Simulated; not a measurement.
**Molecular dynamics, with input and output: Ga₂Br₂F₄ (part 1 of 2)**

Ga₂Br₂F₄, SMILES [F][Ga-]1([F])[Br+][Ga-]([F])([F])[Br+]1, computed with RKS revPBE-d4/def2-SVP.

The geometry comes from this level: PBE0-D4/def2-TZVP. Figures and captions count atoms from 1; the log counts them from 0 in places.

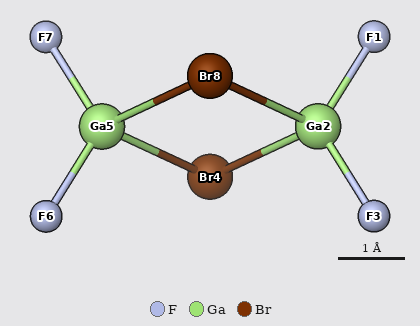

**Figure 1.** The input geometry (ball-and-stick view, seen at a tilt; atoms are numbered from 1 in the order of the input). Sticks mark near contacts. Bond lengths as drawn: Br–Ga 2.44 Å and F–Ga 1.73 Å.

The input:
```yaml
crystal:
  periodic: [false, false, false]
  atoms:
    - {symbol: F, position_ang: [2.606588, -0.919760, 0.942112]}
    - {symbol: Ga, position_ang: [0.939471, -1.224232, 0.571682]}
    - {symbol: F, position_ang: [0.243761, -2.797800, 0.793193]}
    - {symbol: Br, position_ang: [0.456425, -0.437759, -1.687515]}
    - {symbol: Ga, position_ang: [-0.939415, 1.224279, -0.571673]}
    - {symbol: F, position_ang: [-2.606154, 0.916097, -0.940732]}
    - {symbol: F, position_ang: [-0.247118, 2.799129, -0.794768]}
    - {symbol: Br, position_ang: [-0.453558, 0.440047, 1.687700]}
basis:
  gaussian: {orbitals: def2-SVP}
hamiltonian: {xc: {name: revPBE}, dispersion: d4}
md: {timestep: 0.5 fs, n_steps: 30, ensemble: nve, temperature: 300, initial_velocities: maxwell_boltzmann, seed: 551}
```

Run on 4 threads of Intel Xeon @ 2.50GHz, 15 GiB of memory available, shared host.

Launched with:
```bash
dft run in.yaml --threads 4 --pin off --events-out ev --progress --plain --max-ram 11315MiB
```

Log:
```
Functional definition: revPBE
  name "revPBE"
  cite "Zhang & Yang, Phys. Rev. Lett. 80, 890 (1998) doi:10.1103/PhysRevLett.80.890"
  cite "Perdew, Burke & Ernzerhof, Phys. Rev. Lett. 77, 3865 (1996) doi:10.1103/PhysRevLett.77.3865"
  parameter kappa = 1.245
  parameter beta = 0.06672455060314922
  exchange = pbe_x(kappa = kappa, mu = beta*pi^2/3)
  correlation = pbe_c(beta = beta)
1992 factors; their error is unknown
mean field evaluation 1: about -255651.7248 eV, gradient 8.2e1 eV
mean field evaluation 2: about -255559.3453 eV, gradient 2.5e2 eV
mean field evaluation 4: about -255661.6364 eV, gradient 1.3e1 eV
mean field evaluation 8: about -255661.8531 eV, gradient 1.8e-1 eV
mean field evaluation 16: about -255661.6740 eV, gradient 1.3e-4 eV
mean field -255661.67395582 eV, -9395.3932241699 hartree, gradient 2.6e-6 eV, S^2 0.000000; 0 other end points of the search recorded, 0 dependent functions left out
the calculation of the forces begins
reference -255661.67402033 eV, -9395.3932265403 hartree; 84, 84 occupied and 100, 100 virtual orbitals, 1992 factors
md step     0: t =     0.00 fs  T =   300.0 K  F+E_penalty+E_count = -255662.44663306 eV  E_kin = 0.232668 eV  conserved = -255662.21396506 eV  (29 SCF iters)
these checks for a lower state are left out or cut short: starts, cluster_reference, orbital_swaps, neighbouring_geometries, increment
1992 factors; their error is unknown
mean field -255661.67280501 eV, -9395.3931818783 hartree, gradient 4.1e-5 eV, S^2 0.000000; 0 other end points of the search recorded, 0 dependent functions left out
the calculation of the forces begins
reference -255661.67286951 eV, -9395.3931842486 hartree; 84, 84 occupied and 100, 100 virtual orbitals, 1992 factors
md step     1: t =     0.50 fs  T =   298.7 K  F+E_penalty+E_count = -255662.44560250 eV  E_kin = 0.231638 eV  conserved = -255662.21396477 eV  (28 SCF iters)
[... from here on the SCF iterations and repeated set-up lines of each step are left out, up to the last step ...]
md step     2: t =     1.00 fs  T =   296.9 K  F+E_penalty+E_count = -255662.44420501 eV  E_kin = 0.230241 eV  conserved = -255662.21396370 eV  (29 SCF iters)
md step     3: t =     1.50 fs  T =   294.6 K  F+E_penalty+E_count = -255662.44245828 eV  E_kin = 0.228496 eV  conserved = -255662.21396208 eV  (29 SCF iters)
md step     4: t =     2.00 fs  T =   292.0 K  F+E_penalty+E_count = -255662.44038934 eV  E_kin = 0.226430 eV  conserved = -255662.21395983 eV  (29 SCF iters)
md step     5: t =     2.50 fs  T =   288.9 K  F+E_penalty+E_count = -255662.43803435 eV  E_kin = 0.224077 eV  conserved = -255662.21395707 eV  (28 SCF iters)
md step     6: t =     3.00 fs  T =   285.6 K  F+E_penalty+E_count = -255662.43543740 eV  E_kin = 0.221483 eV  conserved = -255662.21395392 eV  (28 SCF iters)
md step     7: t =     3.50 fs  T =   282.0 K  F+E_penalty+E_count = -255662.43264910 eV  E_kin = 0.218699 eV  conserved = -255662.21395047 eV  (29 SCF iters)
md step     8: t =     4.00 fs  T =   278.2 K  F+E_penalty+E_count = -255662.42972503 eV  E_kin = 0.215778 eV  conserved = -255662.21394681 eV  (28 SCF iters)
md step     9: t =     4.50 fs  T =   274.4 K  F+E_penalty+E_count = -255662.42672389 eV  E_kin = 0.212781 eV  conserved = -255662.21394302 eV  (29 SCF iters)
md step    10: t =     5.00 fs  T =   270.5 K  F+E_penalty+E_count = -255662.42370555 eV  E_kin = 0.209766 eV  conserved = -255662.21393917 eV  (29 SCF iters)
md step    11: t =     5.50 fs  T =   266.6 K  F+E_penalty+E_count = -255662.42072929 eV  E_kin = 0.206794 eV  conserved = -255662.21393560 eV  (29 SCF iters)
md step    12: t =     6.00 fs  T =   262.9 K  F+E_penalty+E_count = -255662.41785127 eV  E_kin = 0.203919 eV  conserved = -255662.21393232 eV  (29 SCF iters)
md step    13: t =     6.50 fs  T =   259.4 K  F+E_penalty+E_count = -255662.41512303 eV  E_kin = 0.201194 eV  conserved = -255662.21392944 eV  (29 SCF iters)
md step    14: t =     7.00 fs  T =   256.2 K  F+E_penalty+E_count = -255662.41258972 eV  E_kin = 0.198663 eV  conserved = -255662.21392706 eV  (29 SCF iters)
md step    15: t =     7.50 fs  T =   253.2 K  F+E_penalty+E_count = -255662.41028854 eV  E_kin = 0.196363 eV  conserved = -255662.21392517 eV  (29 SCF iters)
md step    16: t =     8.00 fs  T =   250.6 K  F+E_penalty+E_count = -255662.40824795 eV  E_kin = 0.194324 eV  conserved = -255662.21392396 eV  (29 SCF iters)
md step    17: t =     8.50 fs  T =   248.3 K  F+E_penalty+E_count = -255662.40648640 eV  E_kin = 0.192563 eV  conserved = -255662.21392340 eV  (29 SCF iters)
md step    18: t =     9.00 fs  T =   246.4 K  F+E_penalty+E_count = -255662.40501228 eV  E_kin = 0.191089 eV  conserved = -255662.21392348 eV  (29 SCF iters)
md step    19: t =     9.50 fs  T =   244.9 K  F+E_penalty+E_count = -255662.40382375 eV  E_kin = 0.189900 eV  conserved = -255662.21392418 eV  (29 SCF iters)
md step    20: t =    10.00 fs  T =   243.7 K  F+E_penalty+E_count = -255662.40290916 eV  E_kin = 0.188984 eV  conserved = -255662.21392545 eV  (31 SCF iters)
md step    21: t =    10.50 fs  T =   242.8 K  F+E_penalty+E_count = -255662.40224771 eV  E_kin = 0.188320 eV  conserved = -255662.21392723 eV  (29 SCF iters)
md step    22: t =    11.00 fs  T =   242.3 K  F+E_penalty+E_count = -255662.40181007 eV  E_kin = 0.187881 eV  conserved = -255662.21392901 eV  (29 SCF iters)
md step    23: t =    11.50 fs  T =   241.9 K  F+E_penalty+E_count = -255662.40156127 eV  E_kin = 0.187630 eV  conserved = -255662.21393151 eV  (29 SCF iters)
md step    24: t =    12.00 fs  T =   241.8 K  F+E_penalty+E_count = -255662.40145974 eV  E_kin = 0.187525 eV  conserved = -255662.21393425 eV  (29 SCF iters)
md step    25: t =    12.50 fs  T =   241.8 K  F+E_penalty+E_count = -255662.40146046 eV  E_kin = 0.187523 eV  conserved = -255662.21393714 eV  (29 SCF iters)
md step    26: t =    13.00 fs  T =   241.9 K  F+E_penalty+E_count = -255662.40151527 eV  E_kin = 0.187576 eV  conserved = -255662.21393909 eV  (29 SCF iters)
md step    27: t =    13.50 fs  T =   241.9 K  F+E_penalty+E_count = -255662.40157836 eV  E_kin = 0.187636 eV  conserved = -255662.21394198 eV  (29 SCF iters)
md step    28: t =    14.00 fs  T =   242.0 K  F+E_penalty+E_count = -255662.40160180 eV  E_kin = 0.187657 eV  conserved = -255662.21394456 eV  (29 SCF iters)
md step    29: t =    14.50 fs  T =   241.9 K  F+E_penalty+E_count = -255662.40154147 eV  E_kin = 0.187595 eV  conserved = -255662.21394696 eV  (29 SCF iters)
these checks for a lower state are left out or cut short: starts, cluster_reference, orbital_swaps, neighbouring_geometries, increment
1992 factors; their error is unknown
mean field -255661.63679134 eV, -9395.3918584002 hartree, gradient 3.3e-5 eV, S^2 0.000000; 0 other end points of the search recorded, 0 dependent functions left out
the calculation of the forces begins
reference -255661.63685537 eV, -9395.3918607533 hartree; 84, 84 occupied and 100, 100 virtual orbitals, 1992 factors
1992 factors; their error is unknown
mean field evaluation 192: about -255661.8196 eV, gradient 7.9e-2 eV
mean field -255661.63679134 eV, -9395.3918584002 hartree, gradient 3.3e-5 eV, S^2 0.000000; 1 other end points of the search recorded, 0 dependent functions left out
the calculation of the forces begins
reference -255661.63685537 eV, -9395.3918607533 hartree; 84, 84 occupied and 100, 100 virtual orbitals, 1992 factors
md step    30: t =    15.00 fs  T =   241.6 K  F+E_penalty+E_count = -255662.40135668 eV  E_kin = 0.187408 eV  conserved = -255662.21394904 eV  (31 SCF iters)
```

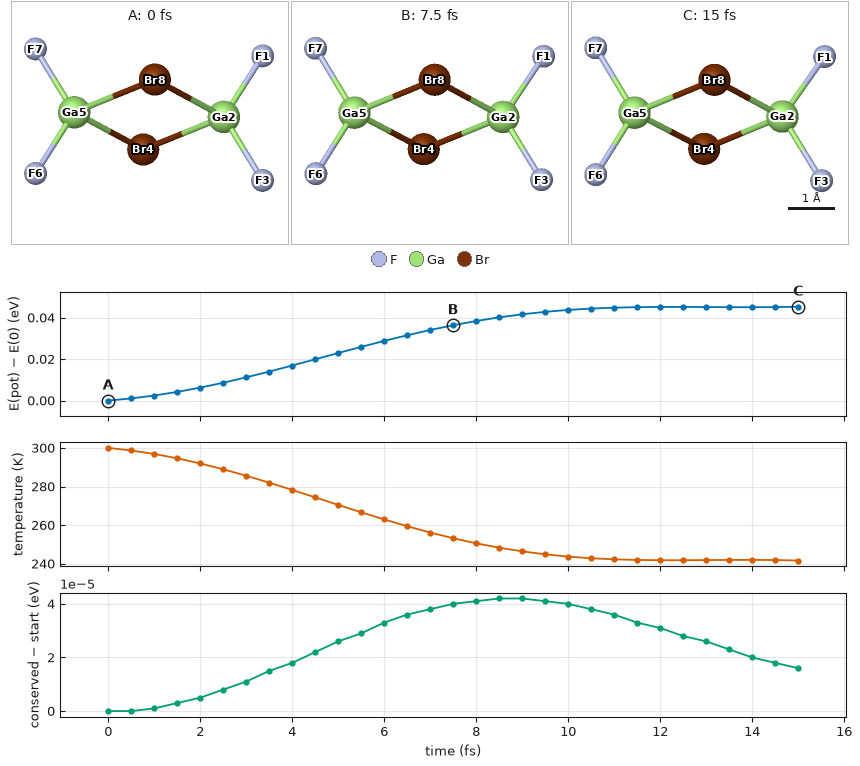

**Figure 2.** Frames of the molecular dynamics (ball-and-stick, seen at a tilt) above the curves, on which the letters mark them. The trajectory kept here has 31 frames over 15 fs. The temperature starts at 300 K, ranges from 242 to 300 K and averages 244 K over the second half. The potential energy ends 0.045 eV above its first value. The conserved quantity stays within 4.2e-05 eV. After an unweighted best fit of the last frame on the first, the root-mean-square displacement is 0.05 Å.

```
Total energy: -255662.40142071 eV, -9395.4199580112 hartree
Atom 0 at     2.656702    -0.963034     0.898354 Å, force    -0.676512    -0.000814     0.001089 eV/Å
Atom 1 at     0.905877    -1.196440     0.588371 Å, force     1.562999     0.209228    -0.274884 eV/Å
Atom 2 at     0.245365    -2.788729     0.758983 Å, force    -0.421861    -0.814249     0.185316 eV/Å
Atom 3 at     0.495772    -0.444715    -1.704458 Å, force    -0.161531     0.133065    -0.187794 eV/Å
Atom 4 at    -0.963016     1.213798    -0.540765 Å, force     0.488295     0.957471    -0.847877 eV/Å
Atom 5 at    -2.656389     0.896846    -0.897897 Å, force    -0.070466     0.019696    -0.004965 eV/Å
Atom 6 at    -0.181211     2.810354    -0.845631 Å, force    -0.484795    -0.785592     0.219513 eV/Å
Atom 7 at    -0.459020     0.441939     1.683557 Å, force    -0.236128     0.281196     0.909603 eV/Å
Dipole moment:    -0.131552     0.059192     0.127858 e Å
```

Trajectory as extended XYZ (Å, eV, eV/Å), 31 frames, from step=0 to step=30:
```
8
Properties=species:S:1:pos:R:3:forces:R:3 step=0 time_fs=0.0 energy=-255662.44663 temperature=300.0
F     2.6066   -0.9198    0.9421    0.8039   0.1462   0.1787
Ga    0.9395   -1.2242    0.5717   -0.2047   0.2675  -0.1248
F     0.2438   -2.7978    0.7932   -0.3349  -0.7589   0.1071
Br    0.4564   -0.4378   -1.6875    0.1409  -0.1353  -0.5213
Ga   -0.9394    1.2243   -0.5717    0.2053  -0.2670   0.1248
F    -2.6062    0.9161   -0.9407   -0.8037  -0.1479  -0.1782
F    -0.2471    2.7991   -0.7948    0.3333   0.7596  -0.1077
Br   -0.4536    0.4400    1.6877   -0.1402   0.1359   0.5213
8
Properties=species:S:1:pos:R:3:forces:R:3 step=1 time_fs=0.5 energy=-255662.44560 temperature=298.7
F     2.6079   -0.9213    0.9405    0.7531   0.1397   0.1706
Ga    0.9380   -1.2237    0.5724   -0.1015   0.3584  -0.1405
F     0.2450   -2.7950    0.7917   -0.3794  -0.8544   0.1231
Br    0.4577   -0.4380   -1.6879    0.1304  -0.1249  -0.5117
Ga   -0.9405    1.2238   -0.5706    0.2706  -0.2059   0.1020
F    -2.6063    0.9157   -0.9390   -0.8327  -0.1521  -0.1838
F    -0.2449    2.7993   -0.7965    0.3037   0.6973  -0.0974
Br   -0.4537    0.4400    1.6873   -0.1441   0.1419   0.5378
8
Properties=species:S:1:pos:R:3:forces:R:3 step=2 time_fs=1.0 energy=-255662.44421 temperature=296.9
F     2.6092   -0.9229    0.9389    0.6994   0.1327   0.1621
Ga    0.9365   -1.2232    0.5730    0.0034   0.4477  -0.1554
F     0.2461   -2.7923    0.7902   -0.4229  -0.9478   0.1386
Br    0.4590   -0.4382   -1.6883    0.1199  -0.1144  -0.5020
Ga   -0.9416    1.2232   -0.5694    0.3337  -0.1434   0.0780
F    -2.6066    0.9153   -0.9373   -0.8584  -0.1557  -0.1887
F    -0.2427    2.7996   -0.7982    0.2729   0.6330  -0.0867
Br   -0.4538    0.4400    1.6868   -0.1480   0.1479   0.5541
8
Properties=species:S:1:pos:R:3:forces:R:3 step=3 time_fs=1.5 energy=-255662.44246 temperature=294.6
F     2.6107   -0.9245    0.9373    0.6434   0.1255   0.1532
Ga    0.9350   -1.2227    0.5737    0.1092   0.5347  -0.1695
F     0.2472   -2.7897    0.7887   -0.4650  -1.0385   0.1535
Br    0.4603   -0.4384   -1.6887    0.1094  -0.1041  -0.4921
Ga   -0.9427    1.2227   -0.5683    0.3942  -0.0800   0.0527
F    -2.6070    0.9149   -0.9356   -0.8804  -0.1585  -0.1927
F    -0.2404    2.7999   -0.8000    0.2411   0.5670  -0.0755
Br   -0.4539    0.4400    1.6864   -0.1518   0.1539   0.5703
8
Properties=species:S:1:pos:R:3:forces:R:3 step=4 time_fs=2.0 energy=-255662.44039 temperature=292.0
F     2.6122   -0.9260    0.9357    0.5854   0.1181   0.1441
Ga    0.9335   -1.2221    0.5743    0.2152   0.6185  -0.1827
F     0.2482   -2.7873    0.7872   -0.5053  -1.1258   0.1677
Br    0.4616   -0.4386   -1.6891    0.0989  -0.0937  -0.4821
Ga   -0.9437    1.2222   -0.5672    0.4517  -0.0159   0.0263
F    -2.6075    0.9144   -0.9339   -0.8987  -0.1607  -0.1959
F    -0.2382    2.8004   -0.8017    0.2085   0.4997  -0.0638
Br   -0.4540    0.4400    1.6861   -0.1556   0.1599   0.5864
8
Properties=species:S:1:pos:R:3:forces:R:3 step=5 time_fs=2.5 energy=-255662.43803 temperature=288.9
F     2.6139   -0.9275    0.9342    0.5258   0.1105   0.1348
Ga    0.9320   -1.2215    0.5750    0.3209   0.6986  -0.1951
F     0.2492   -2.7849    0.7857   -0.5437  -1.2090   0.1812
Br    0.4629   -0.4389   -1.6896    0.0884  -0.0835  -0.4719
Ga   -0.9448    1.2217   -0.5660    0.5059   0.0482  -0.0012
F    -2.6081    0.9140   -0.9322   -0.9131  -0.1621  -0.1983
F    -0.2358    2.8009   -0.8035    0.1753   0.4315  -0.0519
Br   -0.4541    0.4400    1.6857   -0.1594   0.1658   0.6023
8
Properties=species:S:1:pos:R:3:forces:R:3 step=6 time_fs=3.0 energy=-255662.43544 temperature=285.6
F     2.6155   -0.9290    0.9326    0.4649   0.1028   0.1255
Ga    0.9305   -1.2209    0.5756    0.4254   0.7739  -0.2066
F     0.2501   -2.7828    0.7843   -0.5798  -1.2874   0.1939
Br    0.4643   -0.4391   -1.6900    0.0778  -0.0733  -0.4616
Ga   -0.9458    1.2211   -0.5649    0.5565   0.1120  -0.0299
F    -2.6088    0.9135   -0.9306   -0.9233  -0.1628  -0.1998
F    -0.2335    2.8014   -0.8053    0.1416   0.3630  -0.0396
Br   -0.4543    0.4400    1.6853   -0.1631   0.1717   0.6181
8
Properties=species:S:1:pos:R:3:forces:R:3 step=7 time_fs=3.5 energy=-255662.43265 temperature=282.0
F     2.6173   -0.9305    0.9311    0.4032   0.0951   0.1161
Ga    0.9291   -1.2203    0.5763    0.5282   0.8439  -0.2173
F     0.2509   -2.7808    0.7829   -0.6133  -1.3602   0.2056
Br    0.4656   -0.4393   -1.6905    0.0673  -0.0632  -0.4512
Ga   -0.9468    1.2206   -0.5638    0.6032   0.1752  -0.0596
F    -2.6096    0.9130   -0.9290   -0.9293  -0.1627  -0.2003
F    -0.2311    2.8020   -0.8070    0.1076   0.2943  -0.0271
Br   -0.4544    0.4400    1.6850   -0.1668   0.1776   0.6337
8
Properties=species:S:1:pos:R:3:forces:R:3 step=8 time_fs=4.0 energy=-255662.42972 temperature=278.2
F     2.6191   -0.9320    0.9296    0.3410   0.0874   0.1069
Ga    0.9276   -1.2197    0.5769    0.6285   0.9078  -0.2271
F     0.2516   -2.7790    0.7815   -0.6439  -1.4269   0.2164
Br    0.4669   -0.4396   -1.6910    0.0568  -0.0531  -0.4406
Ga   -0.9478    1.2201   -0.5627    0.6457   0.2374  -0.0903
F    -2.6106    0.9124   -0.9274   -0.9310  -0.1618  -0.1999
F    -0.2288    2.8026   -0.8088    0.0735   0.2259  -0.0144
Br   -0.4545    0.4400    1.6847   -0.1705   0.1833   0.6492
```
